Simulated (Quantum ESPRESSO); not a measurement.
# GaP (F-43m): converging a phonon run, part 3 of 7

Which settings are enough for the phonons of GaP (F-43m)?

Quantum ESPRESSO 7.5; DFT LDA, scalar-relativistic, plane waves, PseudoDojo norm-conserving pseudopotentials.

So far. Step 6 (Modes with the sum rule): The rule moves no optical mode by more than 0.1 cm⁻¹. Step 7 (Modes along a direction of q (1 0 0)): The field moves one mode, from 365 to 395 cm⁻¹; the others stay. The relaxed cell has a = 5.387 Å (conventional setting).

## (10) Self-consistent run for the response, cutoff 40 Ry

Contents of scf.in:

```
&control
   calculation = 'scf'
   prefix = 'x'
   outdir = './tmp'
   pseudo_dir = './pseudo'
   tprnfor = .true.
   tstress = .true.
/
&system
   ibrav = 2
   celldm(1) = 10.18058646
   nat = 2
   ntyp = 2
   ecutwfc = 40.0
   occupations = 'fixed'
   nbnd = 11
/
&electrons
   conv_thr = 1.0d-12
   mixing_beta = 0.7
   electron_maxstep = 100
/
ATOMIC_SPECIES
 Ga     69.7230  Ga.upf
 P      30.9738  P.upf
ATOMIC_POSITIONS crystal
 Ga     0.000000000   0.000000000   0.000000000
 P      0.250000000   0.250000000   0.250000000
K_POINTS automatic
 12 12 12 0 0 0
```

Launch:

```
$ OMP_NUM_THREADS=1 mpirun -n 8 pw.x -nk 8 -in scf.in > scf.out
```

The program printed:

```text
[banners, grids, parts of the stress and lines that vanish by symmetry left out]
[banner, memory and clock lines left out]
Program PWSCF v.7.5

[...]
kinetic-energy cutoff     =      40.0000  Ry
     charge density cutoff     =     160.0000  Ry
     scf convergence threshold =      1.0E-12
[...]
Exchange-correlation= SLA  PW   NOGX NOGC
                           (   1   4   0   0   0   0   0)
[...]
24 Sym. Ops. (no inversion) found
[...]
number of k points=    72
[...]
End of self-consistent calculation
[...]
highest occupied, lowest unoccupied level (ev):     7.9495    9.3203
!    total energy              =    -164.19972895 Ry
[...]
convergence has been achieved in  11 iterations
[...]
atom    1 type  1   force =     0.00000000    0.00000000   -0.00000000
     atom    2 type  2   force =    -0.00000000   -0.00000000   -0.00000000
     Total force =     0.000000     Total SCF correction =     0.000000
[...]
total   stress  (Ry/bohr**3)                   (kbar)     P=    -5461.30
[...]
XML data file, charge density, pseudopotentials, collected wavefunctions
```

It took 5.8 s on 8 MPI ranks of Intel Xeon at 2.70GHz, shared host; 43 s of CPU time.

## (11) Linear response at Γ, cutoff 40 Ry

It starts from a fresh copy of the ground state of step 10.

Contents of ph.in:

```
phonons
&inputph
   prefix = 'x'
   outdir = './tmp'
   fildyn = 's.dyn'
   tr2_ph = 1.0d-18
   epsil = .true.
/
0.000000000000 0.000000000000 0.000000000000
```

Launch:

```
$ OMP_NUM_THREADS=1 mpirun -n 8 ph.x -nk 8 -in ph.in > ph.out
```

The program printed:

```text
[banners, grids, parts of the stress and lines that vanish by symmetry left out]
[banner, memory and clock lines left out]
Program PHONON v.7.5

[...]
Exchange-correlation= PW
                           (   1   4   0   0   0   0   0)
[...]
kinetic-energy cut-off    =      40.0000  Ry
     charge density cut-off    =     160.0000  Ry
     convergence threshold     =      1.0E-18
[...]
Exchange-correlation= PW
                           (   1   4   0   0   0   0   0)
[...]
q = (   0.0000000   0.0000000   0.0000000 )
     25 Sym.Ops. (with q -> -q+G )
     G cutoff =  420.0547  (   9185 G-vectors)     FFT grid: ( 30, 30, 30)
     number of k points=    72
[...]
Mode symmetry, T_d (-43m)  point group:
[...]
Dielectric constant
[...]
End of electric fields calculation
          Dielectric constant in cartesian axis
          (      11.389656135      -0.000000000      -0.000000000 )
[...]
Ey  (        0.00000        2.72416        0.00000 )
      Ez  (       -0.00000       -0.00000        2.72416 )
           atom    2  P     Mean Z*:       -2.01715
      Ex  (       -2.01715       -0.00000       -0.00000 )
      Ey  (       -0.00000       -2.01715       -0.00000 )
      Ez  (       -0.00000       -0.00000       -2.01715 )
          Effective charges Sum: Mean:        0.70701
[...]
Effective charges (d Force / dE) in cartesian axis with asr applied:
           atom    1  Ga    Mean Z*:        2.37065
[...]
atom    2  P     Mean Z*:       -2.37065
[...]
q = (    0.000000000   0.000000000   0.000000000 )
[...]
freq (    1) =       0.069327 [THz] =       2.312495 [cm-1]
     freq (    2) =       0.069327 [THz] =       2.312495 [cm-1]
     freq (    3) =       0.069327 [THz] =       2.312495 [cm-1]
     freq (    4) =      11.034439 [THz] =     368.069268 [cm-1]
     freq (    5) =      11.034439 [THz] =     368.069268 [cm-1]
     freq (    6) =      11.034439 [THz] =     368.069268 [cm-1]
[...]
Mode symmetry, T_d (-43m)  point group:
     freq (   1-   3) =          2.3  [cm-1]   --> T_2  G_15 P_4   I+R
     freq (   4-   6) =        368.1  [cm-1]   --> T_2  G_15 P_4   I+R
```

Elapsed: 90 s, on 8 MPI ranks; 12 min of CPU time.

## (12) Ground state, cutoff 52 Ry

scf.in, as its differences from that of step 10:

```diff
@@ -13,3 +13,3 @@
    ntyp = 2
-   ecutwfc = 40.0
+   ecutwfc = 52.0
    occupations = 'fixed'
```

Launch:

```
$ OMP_NUM_THREADS=1 mpirun -n 8 pw.x -nk 8 -in scf.in > scf.out
```

The program printed:

```text
[banners, grids, parts of the stress and lines that vanish by symmetry left out]
[banner, memory and clock lines left out]
Program PWSCF v.7.5

[...]
kinetic-energy cutoff     =      52.0000  Ry
     charge density cutoff     =     208.0000  Ry
     scf convergence threshold =      1.0E-12
[...]
Exchange-correlation= SLA  PW   NOGX NOGC
                           (   1   4   0   0   0   0   0)
[...]
24 Sym. Ops. (no inversion) found
[...]
number of k points=    72
[...]
End of self-consistent calculation
[...]
highest occupied, lowest unoccupied level (ev):     7.8426    9.2346
!    total energy              =    -166.40142653 Ry
[...]
convergence has been achieved in  10 iterations
[...]
atom    1 type  1   force =     0.00000000    0.00000000    0.00000000
     atom    2 type  2   force =     0.00000000    0.00000000    0.00000000
     Total force =     0.000000     Total SCF correction =     0.000000
[...]
total   stress  (Ry/bohr**3)                   (kbar)     P=    -1212.03
[...]
XML data file, charge density, pseudopotentials, collected wavefunctions
```

The job ended after 8.3 s (8 MPI ranks).

## (13) Linear response at Γ, cutoff 52 Ry

It starts from a fresh copy of the ground state of step 12.

ph.in is that of step 11.

Launch:

```
$ OMP_NUM_THREADS=1 mpirun -n 8 ph.x -nk 8 -in ph.in > ph.out
```

The program printed:

```text
[banners, grids, parts of the stress and lines that vanish by symmetry left out]
[banner, memory and clock lines left out]
Program PHONON v.7.5

[...]
Exchange-correlation= PW
                           (   1   4   0   0   0   0   0)
[...]
kinetic-energy cut-off    =      52.0000  Ry
     charge density cut-off    =     208.0000  Ry
     convergence threshold     =      1.0E-18
[...]
Exchange-correlation= PW
                           (   1   4   0   0   0   0   0)
[...]
q = (   0.0000000   0.0000000   0.0000000 )
     25 Sym.Ops. (with q -> -q+G )
     G cutoff =  546.0711  (  13371 G-vectors)     FFT grid: ( 36, 36, 36)
     number of k points=    72
[...]
Mode symmetry, T_d (-43m)  point group:
[...]
Dielectric constant
[...]
End of electric fields calculation
          Dielectric constant in cartesian axis
          (      10.844312961       0.000000000       0.000000000 )
[...]
Ey  (        0.00000        2.13826        0.00000 )
      Ez  (        0.00000        0.00000        2.13826 )
           atom    2  P     Mean Z*:       -2.05141
      Ex  (       -2.05141        0.00000       -0.00000 )
      Ey  (        0.00000       -2.05141       -0.00000 )
      Ez  (        0.00000       -0.00000       -2.05141 )
          Effective charges Sum: Mean:        0.08685
[...]
Effective charges (d Force / dE) in cartesian axis with asr applied:
           atom    1  Ga    Mean Z*:        2.09484
[...]
atom    2  P     Mean Z*:       -2.09484
[...]
q = (    0.000000000   0.000000000   0.000000000 )
[...]
freq (    1) =      -0.093969 [THz] =      -3.134467 [cm-1]
     freq (    2) =      -0.093969 [THz] =      -3.134467 [cm-1]
     freq (    3) =      -0.093969 [THz] =      -3.134467 [cm-1]
     freq (    4) =      10.959712 [THz] =     365.576657 [cm-1]
     freq (    5) =      10.959712 [THz] =     365.576657 [cm-1]
     freq (    6) =      10.959712 [THz] =     365.576657 [cm-1]
[...]
Mode symmetry, T_d (-43m)  point group:
     freq (   1-   3) =         -3.1  [cm-1]   --> T_2  G_15 P_4   I+R
     freq (   4-   6) =        365.6  [cm-1]   --> T_2  G_15 P_4   I+R
```

Wall time 2.5 min (8 MPI ranks).

## (14) Ground state, cutoff 64 Ry

scf.in, as its differences from that of step 12:

```diff
@@ -13,3 +13,3 @@
    ntyp = 2
-   ecutwfc = 52.0
+   ecutwfc = 64.0
    occupations = 'fixed'
```

Launch:

```
$ OMP_NUM_THREADS=1 mpirun -n 8 pw.x -nk 8 -in scf.in > scf.out
```

The program printed:

```text
[banners, grids, parts of the stress and lines that vanish by symmetry left out]
[banner, memory and clock lines left out]
Program PWSCF v.7.5

[...]
kinetic-energy cutoff     =      64.0000  Ry
     charge density cutoff     =     256.0000  Ry
     scf convergence threshold =      1.0E-12
[...]
Exchange-correlation= SLA  PW   NOGX NOGC
                           (   1   4   0   0   0   0   0)
[...]
24 Sym. Ops. (no inversion) found
[...]
number of k points=    72
[...]
End of self-consistent calculation
[...]
highest occupied, lowest unoccupied level (ev):     7.8258    9.2186
!    total energy              =    -166.68425201 Ry
[...]
convergence has been achieved in  10 iterations
[...]
atom    1 type  1   force =    -0.00000000   -0.00000000    0.00000000
     atom    2 type  2   force =     0.00000000    0.00000000    0.00000000
     Total force =     0.000000     Total SCF correction =     0.000000
[...]
total   stress  (Ry/bohr**3)                   (kbar)     P=     -103.95
[...]
XML data file, charge density, pseudopotentials, collected wavefunctions
```

The job ended after 10 s (8 MPI ranks; 78 s of CPU time).

## (15) Linear response at Γ, cutoff 64 Ry

It starts from a fresh copy of the ground state of step 14.

ph.in is that of step 13.

Launch:

```
$ OMP_NUM_THREADS=1 mpirun -n 8 ph.x -nk 8 -in ph.in > ph.out
```

The program printed:

```text
[banners, grids, parts of the stress and lines that vanish by symmetry left out]
[banner, memory and clock lines left out]
Program PHONON v.7.5

[...]
Exchange-correlation= PW
                           (   1   4   0   0   0   0   0)
[...]
kinetic-energy cut-off    =      64.0000  Ry
     charge density cut-off    =     256.0000  Ry
     convergence threshold     =      1.0E-18
[...]
Exchange-correlation= PW
                           (   1   4   0   0   0   0   0)
[...]
q = (   0.0000000   0.0000000   0.0000000 )
     25 Sym.Ops. (with q -> -q+G )
     G cutoff =  672.0875  (  18197 G-vectors)     FFT grid: ( 40, 40, 40)
     number of k points=    72
[...]
Mode symmetry, T_d (-43m)  point group:
[...]
Dielectric constant
[...]
End of electric fields calculation
          Dielectric constant in cartesian axis
          (      10.791175761      -0.000000000       0.000000000 )
[...]
Ey  (       -0.00000        2.04112        0.00000 )
      Ez  (       -0.00000       -0.00000        2.04112 )
           atom    2  P     Mean Z*:       -2.05616
      Ex  (       -2.05616        0.00000        0.00000 )
      Ey  (        0.00000       -2.05616        0.00000 )
      Ez  (        0.00000       -0.00000       -2.05616 )
          Effective charges Sum: Mean:       -0.01504
[...]
Effective charges (d Force / dE) in cartesian axis with asr applied:
           atom    1  Ga    Mean Z*:        2.04864
[...]
atom    2  P     Mean Z*:       -2.04864
[...]
q = (    0.000000000   0.000000000   0.000000000 )
[...]
freq (    1) =      -0.071256 [THz] =      -2.376840 [cm-1]
     freq (    2) =      -0.071256 [THz] =      -2.376840 [cm-1]
     freq (    3) =      -0.071256 [THz] =      -2.376840 [cm-1]
     freq (    4) =      10.945729 [THz] =     365.110203 [cm-1]
     freq (    5) =      10.945729 [THz] =     365.110203 [cm-1]
     freq (    6) =      10.945729 [THz] =     365.110203 [cm-1]
[...]
Mode symmetry, T_d (-43m)  point group:
     freq (   1-   3) =         -2.4  [cm-1]   --> T_2  G_15 P_4   I+R
     freq (   4-   6) =        365.1  [cm-1]   --> T_2  G_15 P_4   I+R
```

Wall time 3.3 min (8 MPI ranks); 26 min of CPU time.

The highest optical mode without the LO-TO term lies at 365.1 cm⁻¹, -0.5 from the run before.

## (16) Zone-centre response, cutoff 80 Ry

It starts from a fresh copy of the ground state of step 4.

ph.in is that of step 15.

The program printed:

```text
[banners, grids, parts of the stress and lines that vanish by symmetry left out]
[banner, memory and clock lines left out]
Program PHONON v.7.5

[...]
Exchange-correlation= PW
                           (   1   4   0   0   0   0   0)
[...]
kinetic-energy cut-off    =      80.0000  Ry
     charge density cut-off    =     320.0000  Ry
     convergence threshold     =      1.0E-18
[...]
Exchange-correlation= PW
                           (   1   4   0   0   0   0   0)
[...]
q = (   0.0000000   0.0000000   0.0000000 )
     25 Sym.Ops. (with q -> -q+G )
     G cutoff =  840.1094  (  25605 G-vectors)     FFT grid: ( 45, 45, 45)
     number of k points=    72
[...]
Mode symmetry, T_d (-43m)  point group:
[...]
Dielectric constant
[...]
End of electric fields calculation
          Dielectric constant in cartesian axis
          (      10.790166751       0.000000000       0.000000000 )
[...]
Ey  (       -0.00000        2.04569       -0.00000 )
      Ez  (        0.00000        0.00000        2.04569 )
           atom    2  P     Mean Z*:       -2.05630
      Ex  (       -2.05630        0.00000       -0.00000 )
      Ey  (        0.00000       -2.05630       -0.00000 )
      Ez  (       -0.00000       -0.00000       -2.05630 )
          Effective charges Sum: Mean:       -0.01061
[...]
Effective charges (d Force / dE) in cartesian axis with asr applied:
           atom    1  Ga    Mean Z*:        2.05099
[...]
atom    2  P     Mean Z*:       -2.05099
[...]
q = (    0.000000000   0.000000000   0.000000000 )
[...]
freq (    1) =      -0.068971 [THz] =      -2.300636 [cm-1]
     freq (    2) =      -0.068971 [THz] =      -2.300636 [cm-1]
     freq (    3) =      -0.068971 [THz] =      -2.300636 [cm-1]
     freq (    4) =      10.947369 [THz] =     365.164915 [cm-1]
     freq (    5) =      10.947369 [THz] =     365.164915 [cm-1]
     freq (    6) =      10.947369 [THz] =     365.164915 [cm-1]
[...]
Mode symmetry, T_d (-43m)  point group:
     freq (   1-   3) =         -2.3  [cm-1]   --> T_2  G_15 P_4   I+R
     freq (   4-   6) =        365.2  [cm-1]   --> T_2  G_15 P_4   I+R
```

Wall time 5.6 min (8 MPI ranks).

The highest optical mode without the LO-TO term lies at 365.2 cm⁻¹, +0.1 from the run before.

## (17) Ground state, cutoff 100 Ry

scf.in, as its differences from that of step 14:

```diff
@@ -13,3 +13,3 @@
    ntyp = 2
-   ecutwfc = 64.0
+   ecutwfc = 100.0
    occupations = 'fixed'
```

Launch:

```
$ OMP_NUM_THREADS=1 mpirun -n 8 pw.x -nk 8 -in scf.in > scf.out
```

The program printed:

```text
[banners, grids, parts of the stress and lines that vanish by symmetry left out]
[banner, memory and clock lines left out]
Program PWSCF v.7.5

[...]
kinetic-energy cutoff     =     100.0000  Ry
     charge density cutoff     =     400.0000  Ry
     scf convergence threshold =      1.0E-12
[...]
Exchange-correlation= SLA  PW   NOGX NOGC
                           (   1   4   0   0   0   0   0)
[...]
24 Sym. Ops. (no inversion) found
[...]
number of k points=    72
[...]
End of self-consistent calculation
[...]
highest occupied, lowest unoccupied level (ev):     7.8244    9.2172
!    total energy              =    -166.69891853 Ry
[...]
convergence has been achieved in  10 iterations
[...]
atom    1 type  1   force =     0.00000000    0.00000000    0.00000000
     atom    2 type  2   force =     0.00000000    0.00000000    0.00000000
     Total force =     0.000000     Total SCF correction =     0.000000
[...]
total   stress  (Ry/bohr**3)                   (kbar)     P=        0.07
[...]
XML data file, charge density, pseudopotentials, collected wavefunctions
```

Wall time 19 s (8 MPI ranks).

## (18) Zone-centre response, cutoff 100 Ry

It starts from a fresh copy of the ground state of step 17.

ph.in is that of step 16.

Launch:

```
$ OMP_NUM_THREADS=1 mpirun -n 8 ph.x -nk 8 -in ph.in > ph.out
```

The program printed:

```text
[banners, grids, parts of the stress and lines that vanish by symmetry left out]
[banner, memory and clock lines left out]
Program PHONON v.7.5

[...]
Exchange-correlation= PW
                           (   1   4   0   0   0   0   0)
[...]
kinetic-energy cut-off    =     100.0000  Ry
     charge density cut-off    =     400.0000  Ry
     convergence threshold     =      1.0E-18
[...]
Exchange-correlation= PW
                           (   1   4   0   0   0   0   0)
[...]
q = (   0.0000000   0.0000000   0.0000000 )
     25 Sym.Ops. (with q -> -q+G )
     G cutoff = 1050.1367  (  35629 G-vectors)     FFT grid: ( 45, 45, 45)
     number of k points=    72
[...]
Mode symmetry, T_d (-43m)  point group:
[...]
Dielectric constant
[...]
End of electric fields calculation
          Dielectric constant in cartesian axis
          (      10.790409725      -0.000000000      -0.000000000 )
[...]
Ey  (       -0.00000        2.04596        0.00000 )
      Ez  (       -0.00000        0.00000        2.04596 )
           atom    2  P     Mean Z*:       -2.05630
      Ex  (       -2.05630        0.00000       -0.00000 )
      Ey  (        0.00000       -2.05630        0.00000 )
      Ez  (        0.00000        0.00000       -2.05630 )
          Effective charges Sum: Mean:       -0.01033
[...]
Effective charges (d Force / dE) in cartesian axis with asr applied:
           atom    1  Ga    Mean Z*:        2.05113
[...]
atom    2  P     Mean Z*:       -2.05113
[...]
q = (    0.000000000   0.000000000   0.000000000 )
[...]
freq (    1) =       0.082664 [THz] =       2.757380 [cm-1]
     freq (    2) =       0.082664 [THz] =       2.757380 [cm-1]
     freq (    3) =       0.082664 [THz] =       2.757380 [cm-1]
     freq (    4) =      10.947837 [THz] =     365.180524 [cm-1]
     freq (    5) =      10.947837 [THz] =     365.180524 [cm-1]
     freq (    6) =      10.947837 [THz] =     365.180524 [cm-1]
[...]
Mode symmetry, T_d (-43m)  point group:
     freq (   1-   3) =          2.8  [cm-1]   --> T_2  G_15 P_4   I+R
     freq (   4-   6) =        365.2  [cm-1]   --> T_2  G_15 P_4   I+R
```

The job ended after 5.6 min (8 MPI ranks; 45 min of CPU time).

The highest optical mode without the LO-TO term lies at 365.2 cm⁻¹, +0.0 from the run before.

## (19) The series together: ecutwfc

No sum rule. Series, by row:

```
ecutwfc (Ry)  mode 1 (cm⁻¹)  mode 2 (cm⁻¹)  mode 3 (cm⁻¹)  mode 4 (cm⁻¹)  mode 5 (cm⁻¹)  mode 6 (cm⁻¹)  mean ε∞  pressure (GPa)  CPU time (s)
          28          -5.37          -5.37          -5.37          288.6          288.6          288.6    24.17           -1155         330.1
          40           2.31           2.31           2.31          368.1          368.1          368.1    11.39          -546.1         750.8
          52          -3.13          -3.13          -3.13          365.6          365.6          365.6    10.84          -121.2          1241
          64          -2.38          -2.38          -2.38          365.1          365.1          365.1    10.79          -10.39          1636
          80           -2.3           -2.3           -2.3          365.2          365.2          365.2    10.79           -0.02          2782
         100           2.76           2.76           2.76          365.2          365.2          365.2    10.79            0.01          2836
```

Shifts of the modes along the series. Frequency less that of the tightest run, optical mode 1 against ecutwfc:

```
ecutwfc (Ry)  frequency less that of the tightest run, optical mode 1 (cm⁻¹)
        28.0                                                           -76.6
        40.0                                                            2.89
        52.0                                                             0.4
        64.0                                                           -0.07
        80.0                                                           -0.02
       100.0                                                               0
```

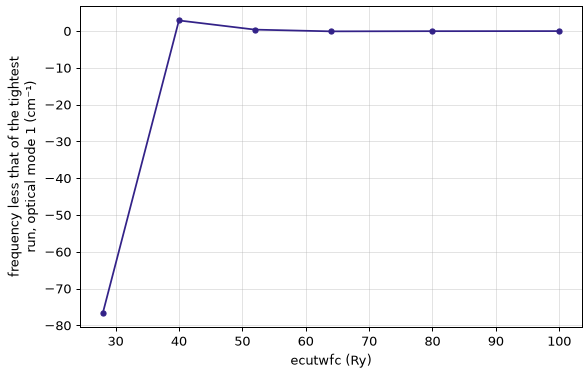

Frequency less that of the tightest run, optical mode 1, plotted against ecutwfc.

The loosest runs are far off; in its optical modes the run next to the reference lies 0.02 cm⁻¹ from it.

## (20) Ground state, k mesh 2×2×2

scf.in, as its differences from that of step 17:

```diff
@@ -13,3 +13,3 @@
    ntyp = 2
-   ecutwfc = 100.0
+   ecutwfc = 80.0
    occupations = 'fixed'
@@ -29,2 +29,2 @@
 K_POINTS automatic
- 12 12 12 0 0 0
+ 2 2 2 0 0 0
```

Launch:

```
$ OMP_NUM_THREADS=1 mpirun -n 8 pw.x -nk 2 -in scf.in > scf.out
```

The program printed:

```text
[banners, grids, parts of the stress and lines that vanish by symmetry left out]
[banner, memory and clock lines left out]
Program PWSCF v.7.5

[...]
kinetic-energy cutoff     =      80.0000  Ry
     charge density cutoff     =     320.0000  Ry
     scf convergence threshold =      1.0E-12
[...]
Exchange-correlation= SLA  PW   NOGX NOGC
                           (   1   4   0   0   0   0   0)
[...]
24 Sym. Ops. (no inversion) found
[...]
number of k points=     3
[...]
End of self-consistent calculation
[...]
highest occupied, lowest unoccupied level (ev):     8.1986    9.3408
!    total energy              =    -166.52324533 Ry
[...]
convergence has been achieved in  11 iterations
[...]
atom    1 type  1   force =     0.00000000   -0.00000000    0.00000000
     atom    2 type  2   force =    -0.00000000    0.00000000    0.00000000
     Total force =     0.000000     Total SCF correction =     0.000000
[...]
total   stress  (Ry/bohr**3)                   (kbar)     P=       72.84
[...]
XML data file, charge density, pseudopotentials, collected wavefunctions
```

It took 2.3 s on 8 MPI ranks; 16 s of CPU time.

(Continued in part 4 of 7.)

[Host names and launcher messages were left out of these logs when they were recorded.]

[Logs are printed without paths, hosts, clocks, repeated set-up lines and the standing remarks that a program may print on its own settings, such as how far it seeks lower states.]

[Hosts, paths, dates, database ids (printed as entryN), source tags and the programs' standing remarks are cut or masked in the printed files.]
